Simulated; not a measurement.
## Collinear magnetic orders of Fe2B

Wanted: the moments of Fe2B and the energy of each order that was tried.

Program: an electronic-structure code. Level of theory: PBE; plane-wave spin-polarised DFT, collinear, PAW, self-consistent single point; PAW set soft_1. Results are calculated unless marked as measured.

**What experiment says.**

“Structural transformation and magnetic properties of (Fe0.7Co0.3)2B alloys doped with 5d elements: A combined first-principles and experimental study” (2021, arxiv:2104.13724) quotes from earlier work for Fe2B, tetragonal CuAl2-type (quoted from earlier experiment): moment (total moment per 3d atom) about 1.9 μB [rounded literature value quoted in introduction; per 3d atom, temperature not stated].

The database entry behind the starting cell differs from later determinations by our own check (0.1 to 0.3 % short, probably kX units), so it need not match the best structure at ambient conditions.

### 1. Set-up

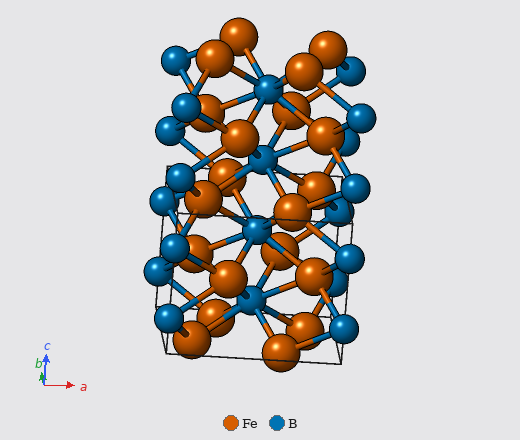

The starting structure, seen slightly off an axis (iron orange, boron blue). 1×1×2 cells are drawn. This picture shows the conventional cell, with its axes. Some periodic images of atoms are drawn too.

### 2. Run 1 (ferro ++++)

The density is converged from the given moments; the state reached depends on that start.

All moments start parallel, the simplest order.

File input.yaml:

```yaml
crystal:
  lattice:
    - [-2.5495, 2.5495, 2.12]
    - [2.5495, -2.5495, 2.12]
    - [2.5495, 2.5495, -2.12]
  atoms:
    - { symbol: Fe, position: [0.167, 0.667, 0.834], spin: 2.8 }
    - { symbol: Fe, position: [0.333, 0.167, 0.5], spin: 2.8 }
    - { symbol: Fe, position: [0.833, 0.333, 0.166], spin: 2.8 }
    - { symbol: Fe, position: [0.667, 0.833, 0.5], spin: 2.8 }
    - { symbol: B, position: [0.75, 0.75, 0.0] }
    - { symbol: B, position: [0.25, 0.25, 0.0] }
magnetization:
  spin_polarized: true
kpoints:
  mp_grid: { grid: [10, 10, 10] }
hamiltonian:
  xc: pbe
  pseudopotentials: { kind: paw, paw: { folder: soft_1 } }
scf:
  occupations: { method: fermi_dirac, width: 0.05 }
  lower_state_search: "off"
checkpoint:
  write: ground.run
  compress: false
  write_wavefunctions: false
  write_every: 100000
```

Command:

```sh
> dft run input.yaml --threads 4 --pin off --max-ram 15360MiB --backend cpu --events-out ev --progress --plain --runs-dir out
```

Numbers of over 12 decimals in the logs are rounded to 6 here.

The log of the run:

```text
Engine: dft, aarch64-unknown-linux-gnu
Pseudopotentials: kind: paw
Pseudopotential: Fe, paw, valence charge 16, recommended cutoff 420 eV (normal), soft_1/Fe.paw
Pseudopotential: B, paw, valence charge 3, recommended cutoff 420 eV (normal), soft_1/B.paw
Functional definition: PBE
  parameter kappa = 0.804
  parameter beta = 0.066725
  exchange = pbe_x(kappa = kappa, mu = beta*pi^2/3)
  correlation = pbe_c(beta = beta)
Crystal: 6 atoms, lattice volume = 55.120 Å³
Basis set: ecut = 420 eV, 1039 PW (Γ)
Bands: 49, of which v1, the nominal top of the filled ones, is band 35 counted from 1 (34 counted from 0)
Symmetry: 16 space group operations
Space group: I4/mcm (ITA 140), of the structure as read, at distance tolerance 3.8e-5 Å
Magnetic group: BNS 140.541 (UNI 1201), of the structure as read, at distance tolerance 3.8e-5 Å
k-points: 102 of 1000
Non-local potential: Fe, projectors of the file, l = 0: 3, l = 1: 2, l = 2: 3, l = 3: 1
Non-local potential: B, projectors of the file, l = 0: 2, l = 1: 2, l = 2: 1
PAW form: soft (Blöchl's): semilocal exchange-correlation on the pseudo side does not see the compensation charge
PAW one-centre angular grid: Fe, 590 points (default); XC on 64 Gauss nodes
PAW one-centre angular grid: B, 110 points (default); XC on 64 Gauss nodes
Initial density: superposition of atomic densities (chi_scale 0.1, normalization cell)
Starting moments: Σ|m| = 11.2 μB on 4 of 6 sites
Initial wavefunctions: pseudopotential atomic-orbital guess
Functional: x = pbe(κ = 0.804, μ = 0.219515), c = pbe(β = 0.066725)
SCF iter   1: F=—  HF=-18235.767897 eV  |F-HF|=—  |Δ(HF+E_count)|=         —  Δρ=8.61e-2 (↑8.61e-2 ↓3.61e-2)  dr2=4.55e0  dr2_m=1.05e0  M=8.640 μB ∫|m|=9.127 μB  β_m=0.30  ethr=3.10e-3  ⟨swp⟩=5.8  Hψ=31721  notcnv=0  defer=42
preconditioner: auto → Kerker (q_TF=auto, 2.839 Å⁻¹)  [metal: Δε(μ)=0.004 eV  Ē_g=8.388 eV  σ=0.050 eV  W_gap=0.02  n_scr=16 (ndim 8)  ℏωp=30.8 eV  f_vac=0.000  D(μ)=4.57/eV (n_scr^D=54)]
spin=Collinear: Kerker preconditioning applied to the charge; magnetization (m = ρ↑ − ρ↓) channel mixes plain (no charge-response kernel on spin).
SCF iter   2: F=—  HF=-18235.417886 eV  |F-HF|=—  |Δ(HF+E_count)|=   3.50e-1  Δρ=4.32e-2 (↑4.32e-2 ↓2.95e-2)  dr2=6.19e-1  dr2_m=5.54e-1  M=8.447 μB ∫|m|=9.047 μB  β_m=0.30  ethr=3.10e-3  ⟨swp⟩=2.5  Hψ=15354  notcnv=0  defer=815
SCF iter   3: F=—  HF=-18235.434301 eV  |F-HF|=—  |Δ(HF+E_count)|=   1.64e-2  Δρ=2.81e-2 (↑2.81e-2 ↓2.68e-2)  dr2=1.03e-1  dr2_m=3.55e-1  M=8.258 μB ∫|m|=8.946 μB  β_m=0.30  ethr=8.84e-4  ⟨swp⟩=2.0  Hψ=11424  notcnv=0  defer=815
SCF iter   4: F=—  HF=-18235.504594 eV  |F-HF|=—  |Δ(HF+E_count)|=   7.03e-2  Δρ=2.40e-2 (↑2.01e-2 ↓2.40e-2)  dr2=1.47e-2  dr2_m=2.43e-1  M=8.093 μB ∫|m|=8.843 μB  β_m=0.30  ethr=1.47e-4  ⟨swp⟩=3.0  Hψ=18055  notcnv=0  defer=844
SCF iter   5: F=—  HF=-18235.575134 eV  |F-HF|=—  |Δ(HF+E_count)|=   7.05e-2  Δρ=1.91e-2 (↑1.55e-2 ↓1.91e-2)  dr2=1.36e-2  dr2_m=1.50e-1  M=8.001 μB ∫|m|=8.795 μB  β_m=0.30  ethr=2.10e-5  ⟨swp⟩=2.7  Hψ=16595  notcnv=0  defer=839
SCF iter   6: F=—  HF=-18235.606252 eV  |F-HF|=—  |Δ(HF+E_count)|=   3.11e-2  Δρ=1.35e-2 (↑1.35e-2 ↓1.34e-2)  dr2=3.54e-4  dr2_m=9.13e-2  M=7.936 μB ∫|m|=8.761 μB  β_m=0.30  ethr=1.95e-5  ⟨swp⟩=2.1  Hψ=14484  notcnv=0  defer=839
SCF iter   7: F=—  HF=-18235.626628 eV  |F-HF|=—  |Δ(HF+E_count)|=   2.04e-2  Δρ=1.08e-2 (↑1.08e-2 ↓1.07e-2)  dr2=1.64e-4  dr2_m=5.82e-2  M=7.876 μB ∫|m|=8.725 μB  β_m=0.30  ethr=5.06e-7  ⟨swp⟩=2.0  Hψ=17455  notcnv=0  defer=840
SCF iter   8: F=—  HF=-18235.638540 eV  |F-HF|=—  |Δ(HF+E_count)|=   1.19e-2  Δρ=9.02e-3 (↑9.02e-3 ↓8.17e-3)  dr2=4.27e-4  dr2_m=3.73e-2  M=7.829 μB ∫|m|=8.695 μB  β_m=0.30  ethr=2.35e-7  ⟨swp⟩=2.3  Hψ=17864  notcnv=0  defer=837
Mixer restart at iter 8: flushing history
spin-set hold released at iteration 8 (site moments contracting): the magnetisation degrees of freedom join the quasi-Newton model from the next iteration; the mixer history was flushed
SCF iter   9: F=—  HF=-18235.645315 eV  |F-HF|=—  |Δ(HF+E_count)|=   6.77e-3  Δρ=7.34e-3 (↑7.34e-3 ↓6.65e-3)  dr2=2.51e-4  dr2_m=2.47e-2  M=7.788 μB ∫|m|=8.666 μB  β_m=0.52  ethr=2.35e-7  ⟨swp⟩=2.1  Hψ=16204  notcnv=0  defer=837
SCF iter  10: F=—  HF=-18235.655415 eV  |F-HF|=—  |Δ(HF+E_count)|=   1.01e-2  Δρ=2.15e-3 (↑1.81e-3 ↓2.15e-3)  dr2=1.25e-4  dr2_m=1.97e-3  M=7.645 μB ∫|m|=8.554 μB  β_m=0.82  ethr=2.35e-7  ⟨swp⟩=2.1  Hψ=17300  notcnv=0  defer=837
SCF iter  11: F=—  HF=-18235.656234 eV  |F-HF|=—  |Δ(HF+E_count)|=   8.19e-4  Δρ=1.08e-3 (↑1.08e-3 ↓2.61e-4)  dr2=6.11e-4  dr2_m=1.07e-4  M=7.584 μB ∫|m|=8.487 μB  β_m=0.70  ethr=1.78e-7  ⟨swp⟩=2.6  Hψ=17785  notcnv=0  defer=837
SCF iter  12: F=—  HF=-18235.656133 eV  |F-HF|=—  |Δ(HF+E_count)|=   1.01e-4  Δρ=5.19e-4 (↑2.59e-4 ↓5.19e-4)  dr2=2.22e-4  dr2_m=2.00e-5  M=7.577 μB ∫|m|=8.481 μB  β_m=0.64  ethr=1.78e-7  ⟨swp⟩=2.3  Hψ=17529  notcnv=0  defer=837
SCF iter  13: F=—  HF=-18235.656120 eV  |F-HF|=—  |Δ(HF+E_count)|=   1.29e-5  Δρ=1.61e-4 (↑5.34e-5 ↓1.61e-4)  dr2=9.28e-6  dr2_m=4.46e-6  M=7.573 μB ∫|m|=8.472 μB  β_m=0.82  ethr=1.78e-7  ⟨swp⟩=2.3  Hψ=13428  notcnv=0  defer=837
SCF iter  14: F=—  HF=-18235.656130 eV  |F-HF|=—  |Δ(HF+E_count)|=   9.74e-6  Δρ=2.95e-5 (↑2.95e-5 ↓2.77e-5)  dr2=3.52e-8  dr2_m=3.91e-7  M=7.570 μB ∫|m|=8.467 μB  β_m=0.84  ethr=1.43e-10  ⟨swp⟩=2.0  Hψ=31182  notcnv=0
SCF iter  15: F=-18235.656130 eV  HF=-18235.656130 eV  |F-HF|=2.32e-9  |Δ(HF+E_count)|=   5.07e-7  Δρ=9.51e-6 (↑2.30e-6 ↓9.51e-6)  dr2=3.53e-8  dr2_m=1.39e-8  M=7.569 μB ∫|m|=8.465 μB  ethr=5.03e-11  ⟨swp⟩=3.0  Hψ=24776  notcnv=0
SCF 1 converged in 15 iterations: F = -18235.656130 eV  dr2 = 3.53e-8
  greatest PAW one-centre occupation: 1.000 electrons in one spin orbital (limit 2), on the Fe atom at site 2 (counted from 0), in its partial waves of l = 1
SCF converged after 15 iterations
Magnetization: 7.5690 μB (38.7845 up, 31.2155 down)
Absolute magnetization: 8.4658 μB (∫|ρ↑−ρ↓|, with the PAW one-centre terms)
Spin contamination: 0.1515 ħ² per cell (⟨S²⟩ above its minimum at these occupations)
Per-site moments (μB) at R_I (Å): [(1.941224, 0.897299), (1.941224, 0.897299), (1.941224, 0.897299), (1.941224, 0.897299), (-0.123144, 0.874500), (-0.123144, 0.874500)]
Free energy (F): -18235.656130 eV
Harris-Foulkes:  -18235.656130 eV  (|F-HF|=2.32e-9)
Internal energy: -18235.619288 eV  (E = F + TS)
E sigma→0 (E₀):  -18235.637709 eV
Entropy (-TS):   -0.036842 eV (-6.140 meV/atom)
Fermi energy:    18.252133 eV
--- Per-component energies (eV) ---
  E_band       = -821.757736
  E_kinetic    = 1422.234254
  E_local      = -8980.550012  (includes V_loc(G=0)·N_el)
  E_nonlocal   = 1167.497401
  E_hartree    = 3758.069533
  E_xc         = -511.242004
  E_vxc        = -650.030230  (∫ρ·V_xc dr)
  E_paw        = -5678.620532  (= ΣΔE_a)
  E_vpaw       = -1297.022924  (= ΣTr[D̂ρ^β])
  E_aug_tail   = -0.003675  (compensation charges beyond the density's cutoff)
  E_ewald      = -9413.004252
  E_smearing   = -0.036842  (= −TS)
  E_closure    = 0.000000  (closes the sum)
  Σ components = -18235.656130   (vs F -18235.656130, Δ=0.00e0)
```

Wall time 12 s (4 threads of Arm Neoverse V1, shared host); peak memory 0.61 GiB.

In the SCF lines HF is the Harris–Foulkes energy and dr2 the Hartree energy of the density residual, in eV; the loop may stop once dr2 is under the threshold and the program's other checks hold. Hψ counts applications of the Hamiltonian.

Site moment by atom:

```
atom  site moment (μB)
 Fe1              1.94
 Fe2              1.94
 Fe3              1.94
 Fe4              1.94
  B5             -0.12
  B6             -0.12
```

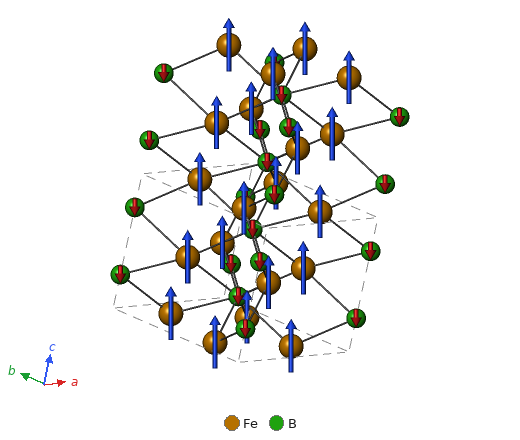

Site moment as arrows, the longest 1.94 μB. Up and down stand for the sign. Arrows give size and sign along the axis of quantisation, drawn up and down the page. Each arrow also spans its atom, so small moments look longer than they are. The two directions have two colours. 1×1×2 conventional cells are drawn. Some periodic images of atoms are drawn too.

The run ends ferromagnetic, with moments up to 1.94 μB.

### 3. Start 2: antiferro q=(0,0,1/2) +−−++−−+

Wavevectors q are in fractions of the reciprocal vectors of the first cell as typed.

Opposed moments come next; the k mesh has the same density, so that energies compare.

The cell is doubled to 12 atoms to hold this order.

input.yaml, the sections that differ from step 2:

```yaml
crystal:
  lattice:
    - [-2.5495, 2.5495, 2.12]
    - [2.5495, -2.5495, 2.12]
    - [5.099, 5.099, -4.24]
  atoms:
    - { symbol: Fe, position: [0.167, 0.667, 0.417], spin: 2.8 }
    - { symbol: Fe, position: [0.167, 0.667, 0.917], spin: -2.8 }
    - { symbol: Fe, position: [0.333, 0.167, 0.25], spin: -2.8 }
    - { symbol: Fe, position: [0.333, 0.167, 0.75], spin: 2.8 }
    - { symbol: Fe, position: [0.833, 0.333, 0.083], spin: 2.8 }
    - { symbol: Fe, position: [0.833, 0.333, 0.583], spin: -2.8 }
    - { symbol: Fe, position: [0.667, 0.833, 0.25], spin: -2.8 }
    - { symbol: Fe, position: [0.667, 0.833, 0.75], spin: 2.8 }
    - { symbol: B, position: [0.75, 0.75, 0.0] }
    - { symbol: B, position: [0.75, 0.75, 0.5] }
    - { symbol: B, position: [0.25, 0.25, 0.0] }
    - { symbol: B, position: [0.25, 0.25, 0.5] }
kpoints:
  mp_grid: { grid: [10, 10, 5] }
# magnetization, hamiltonian, scf, checkpoint: as in step 2
```

The log of the run:

```text
[...]
Crystal: 12 atoms, lattice volume = 110.239 Å³
Basis set: ecut = 420 eV, 2107 PW (Γ)
Bands: 98, of which v1, the nominal top of the filled ones, is band 70 counted from 1 (69 counted from 0)
Symmetry: 8 space group operations
[...]
k-points: 93 of 500
[...]
Starting moments: Σ|m| = 22.4 μB on 8 of 12 sites
Starting magnetic order: antiferromagnet; a translation exchanges its spin sublattices: spin-degenerate at every k-point
[...]
SCF iter   1: F=—  HF=-36470.741142 eV  |F-HF|=—  |Δ(HF+E_count)|=         —  Δρ=8.14e-2 (↑8.14e-2 ↓8.14e-2)  dr2=1.10e1  dr2_m=4.00e0  M=0.000 μB ∫|m|=16.912 μB  β_m=0.30  ethr=3.10e-3  ⟨swp⟩=4.1  Hψ=27610  notcnv=0  defer=638
[...]
SCF iter  83: F=—  HF=-36470.241412 eV  |F-HF|=—  |Δ(HF+E_count)|=   4.30e-2  Δρ=4.54e-3 (↑4.54e-3 ↓4.54e-3)  dr2=5.16e-3  dr2_m=1.92e-2  M=0.000 μB ∫|m|=13.592 μB  ethr=2.19e-7  ⟨swp⟩=2.0  Hψ=34453  notcnv=0
[...]
iteration 83: the SCF's residuals had fallen too slowly under its mixing. It goes on by minimising its free energy, and can end on another state than longer mixing would; under `scf.algorithm: density_mixing` no SCF does so, but by `scf.convergence.dm_fallback`
SCF iter  84: F=—  HF=-36470.249160 eV  |F-HF|=—  |Δ(HF+E_count)|=   7.75e-3  Δρ=3.80e-3 (↑3.80e-3 ↓3.80e-3)  dr2=4.68e-3  dr2_m=1.34e-2  M=0.000 μB ∫|m|=13.429 μB  ethr=2.19e-7  ⟨swp⟩=5.9  Hψ=55025  notcnv=0
[...]
SCF iter  92: F=-36470.414634 eV  HF=-36470.414634 eV  |F-HF|=4.51e-9  |Δ(HF+E_count)|=  1.46e-11  Δρ=3.07e-6 (↑3.07e-6 ↓3.07e-6)  dr2=6.65e-9  dr2_m=7.77e-9  M=0.000 μB ∫|m|=10.355 μB  ethr=4.75e-12  ⟨swp⟩=2.0  Hψ=30513  notcnv=0
SCF 1 converged in 92 iterations: F = -36470.414634 eV  dr2 = 6.65e-9
[...]
SCF converged after 92 iterations
Stability not told: the SCF's own minimisation came to no verdict on its close; the lowest value that the minimisation read is 3.1e-2 (residual 2.3e-6): no lower mode is shown, and none is ruled out
Magnetization: 0.0000 μB (70.0000 up, 70.0000 down)
Absolute magnetization: 10.4269 μB (∫|ρ↑−ρ↓|, with the PAW one-centre terms)
[...]
Per-site moments (μB) at R_I (Å): [(-0.352428, 0.897299), (0.352428, 0.897299), (-1.976963, 0.897299), (1.976963, 0.897299), (-0.352428, 0.897299), (0.352428, 0.897299), (-1.976963, 0.897299), (1.976963, 0.897299), (6.387571408195735e-17, 0.874500), (-3.4331231351506956e-17, 0.874500), (1.7271137452135643e-16, 0.874500), (-1.5619260415845207e-16, 0.874500)]
Free energy (F): -36470.414634 eV
[...]
Internal energy: -36470.330804 eV  (E = F + TS)
E sigma→0 (E₀):  -36470.372719 eV
Entropy (-TS):   -0.083830 eV (-6.986 meV/atom)
Fermi energy:    18.170693 eV
[...]
--- Band table (eV; the first three rows and the last of 186) ---
  k-point 0 ↑: bands = [... 66 lower, 17.7166, 17.7436, 17.8508, 18.2741, 18.4804, 18.4859, 18.5351, 18.6990, ... 24 higher]
  k-point 1 ↑: bands = [... 66 lower, 17.7188, 17.8048, 17.8950, 18.3771, 18.4674, 18.5301, 18.5409, 18.7301, ... 24 higher]
  k-point 2 ↑: bands = [... 66 lower, 17.7588, 17.8580, 17.9526, 18.4441, 18.5216, 18.6502, 18.7006, 18.7730, ... 24 higher]
  k-point 92 ↓: bands = [... 66 lower, 17.4879, 17.6474, 17.9123, 18.0090, 18.0283, 18.2878, 18.5542, 18.7024, ... 24 higher]
```

Run time: 7.2 min. Hardware: 4 threads; peak memory 3.6 GiB.

Site moment by atom:

```
atom  site moment (μB)
 Fe1             -0.35
 Fe2              0.35
 Fe3             -1.98
 Fe4              1.98
 Fe5             -0.35
 Fe6              0.35
 Fe7             -1.98
 Fe8              1.98
  B9              0.00
 B10              0.00
 B11              0.00
 B12              0.00
```

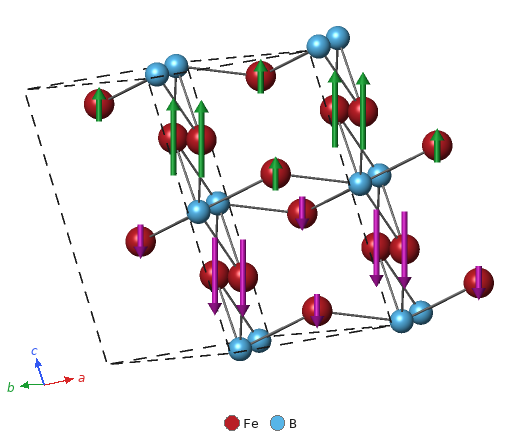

Site moment as arrows, the longest 1.98 μB. Up and down stand for the sign. Arrows give size and sign along the axis of quantisation, drawn up and down the page. Each arrow also spans its atom, so small moments look longer than they are. The two directions have two colours. 2×1×1 cells are drawn. Some periodic images of atoms are drawn too.

The run ends antiferromagnetic, with moments up to 1.98 μB; some typed moments turned over, 74.8 meV an atom above the first run in free energy.

### 4. Start 3: antiferro q=(1/2,1/2,1/2) +−+−+−+−

A self-consistent run from these starting moments shows which magnetic state they lead to.

The cell is doubled to 12 atoms to hold this order.

This run holds the same structure in another cell (a 4.183 → 8.365 Å, b 4.183 → 4.240 Å, c 8.365 → 5.099 Å, α 104.9 → 90.0°, β 104.9 → 52.4°, γ 119.1 → 59.5°).

input.yaml, the sections that differ from step 3:

```yaml
crystal:
  lattice:
    - [-5.099, 5.099, 4.24]
    - [0.0, 0.0, 4.24]
    - [0.0, 5.099, 0.0]
  atoms:
    - { symbol: Fe, position: [0.333, 0.667, 0.834], spin: 2.8 }
    - { symbol: Fe, position: [0.833, 0.667, 0.834], spin: -2.8 }
    - { symbol: Fe, position: [0.833, 0.167, 0.5], spin: 2.8 }
    - { symbol: Fe, position: [0.333, 0.167, 0.5], spin: -2.8 }
    - { symbol: Fe, position: [0.167, 0.333, 0.166], spin: 2.8 }
    - { symbol: Fe, position: [0.667, 0.333, 0.166], spin: -2.8 }
    - { symbol: Fe, position: [0.667, 0.833, 0.5], spin: 2.8 }
    - { symbol: Fe, position: [0.167, 0.833, 0.5], spin: -2.8 }
    - { symbol: B, position: [0.0, 0.75, 0.0] }
    - { symbol: B, position: [0.5, 0.75, 0.0] }
    - { symbol: B, position: [0.0, 0.25, 0.0] }
    - { symbol: B, position: [0.5, 0.25, 0.0] }
kpoints:
  mp_grid: { grid: [5, 10, 10] }
# magnetization, hamiltonian, scf, checkpoint: as in step 3
```

The log of the run:

```text
[...]
Crystal: 12 atoms, lattice volume = 110.239 Å³
Basis set: ecut = 420 eV, 2135 PW (Γ)
Bands: 98, of which v1, the nominal top of the filled ones, is band 70 counted from 1 (69 counted from 0)
Symmetry: 8 space group operations
[...]
k-points: 108 of 500
[...]
Starting moments: Σ|m| = 22.4 μB on 8 of 12 sites
[...]
Free energy (F): -36470.226440 eV
[...]
Internal energy: -36470.113921 eV  (E = F + TS)
E sigma→0 (E₀):  -36470.170180 eV
Entropy (-TS):   -0.112519 eV (-9.377 meV/atom)
Fermi energy:    18.276087 eV
[...]
[key lines of the parts left out:]
SCF converged after 17 iterations
Magnetization: 0.0000 μB (70.0000 up, 70.0000 down)
```

Wall time 39 s (4 threads); peak memory 1.5 GiB.

Site moment by atom:

```
atom  site moment (μB)
 Fe1              1.62
 Fe2             -1.62
 Fe3              1.62
 Fe4             -1.62
 Fe5              1.62
 Fe6             -1.62
 Fe7              1.62
 Fe8             -1.62
  B9              0.00
 B10              0.00
 B11              0.00
 B12              0.00
```

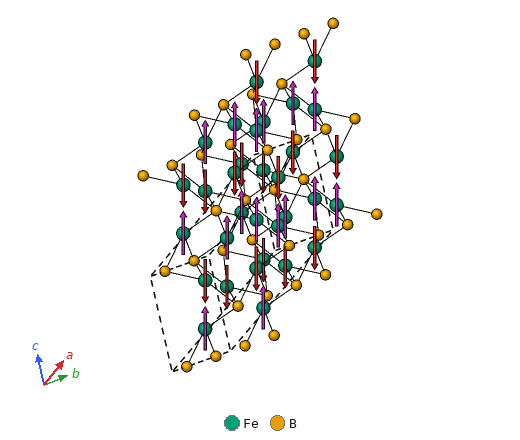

Site moment as arrows, the longest 1.62 μB. Up and down stand for the sign. Arrows give size and sign along the axis of quantisation, drawn up and down the page. The two directions have two colours. 1×2×2 cells are drawn. Some periodic images of atoms are drawn too.

The run ends antiferromagnetic, with moments up to 1.62 μB, 90.5 meV an atom above the first run in free energy.

### 5. Run 4 (antiferro q=(0,0,1/2) +−+−+−+−)

This order needs a doubled cell of 12 atoms.

input.yaml, the sections that differ from step 4:

```yaml
crystal:
  lattice:
    - [-2.5495, 2.5495, 2.12]
    - [2.5495, -2.5495, 2.12]
    - [5.099, 5.099, -4.24]
  atoms:
    - { symbol: Fe, position: [0.167, 0.667, 0.417], spin: 2.8 }
    - { symbol: Fe, position: [0.167, 0.667, 0.917], spin: -2.8 }
    - { symbol: Fe, position: [0.333, 0.167, 0.25], spin: 2.8 }
    - { symbol: Fe, position: [0.333, 0.167, 0.75], spin: -2.8 }
    - { symbol: Fe, position: [0.833, 0.333, 0.083], spin: 2.8 }
    - { symbol: Fe, position: [0.833, 0.333, 0.583], spin: -2.8 }
    - { symbol: Fe, position: [0.667, 0.833, 0.25], spin: 2.8 }
    - { symbol: Fe, position: [0.667, 0.833, 0.75], spin: -2.8 }
    - { symbol: B, position: [0.75, 0.75, 0.0] }
    - { symbol: B, position: [0.75, 0.75, 0.5] }
    - { symbol: B, position: [0.25, 0.25, 0.0] }
    - { symbol: B, position: [0.25, 0.25, 0.5] }
kpoints:
  mp_grid: { grid: [10, 10, 5] }
# magnetization, hamiltonian, scf, checkpoint: as in step 4
```

The log of the run:

```text
[...]
Crystal: 12 atoms, lattice volume = 110.239 Å³
Basis set: ecut = 420 eV, 2107 PW (Γ)
Bands: 98, of which v1, the nominal top of the filled ones, is band 70 counted from 1 (69 counted from 0)
Symmetry: 8 space group operations
[...]
k-points: 93 of 500
[...]
Starting moments: Σ|m| = 22.4 μB on 8 of 12 sites
[...]
Free energy (F): -36470.473031 eV
[...]
Internal energy: -36470.368002 eV  (E = F + TS)
E sigma→0 (E₀):  -36470.420516 eV
Entropy (-TS):   -0.105029 eV (-8.752 meV/atom)
Fermi energy:    18.219853 eV
[...]
[key lines of the parts left out:]
SCF converged after 23 iterations
Magnetization: 0.0000 μB (70.0000 up, 70.0000 down)
```

Wall time 35 s (4 threads); peak memory 1.3 GiB.

The run ends antiferromagnetic, with moments up to 1.80 μB, 69.9 meV an atom above the first run in free energy.

(Continued in part 2 of 2.)

[Logs and program files are shortened in this print: banners, set-up blocks, solver, clock and traceback lines can be left out without a mark of their own.]

[Logs are printed without paths, hosts, clocks, repeated set-up lines and the standing remarks that a program may print on its own settings, such as how far it seeks lower states.]

[Hosts, paths, dates, database ids (printed as entryN), source tags and the programs' standing remarks are cut or masked in the printed files.]

[Where a cell is said to come from a database of computed structures, the database is the Materials Project.]
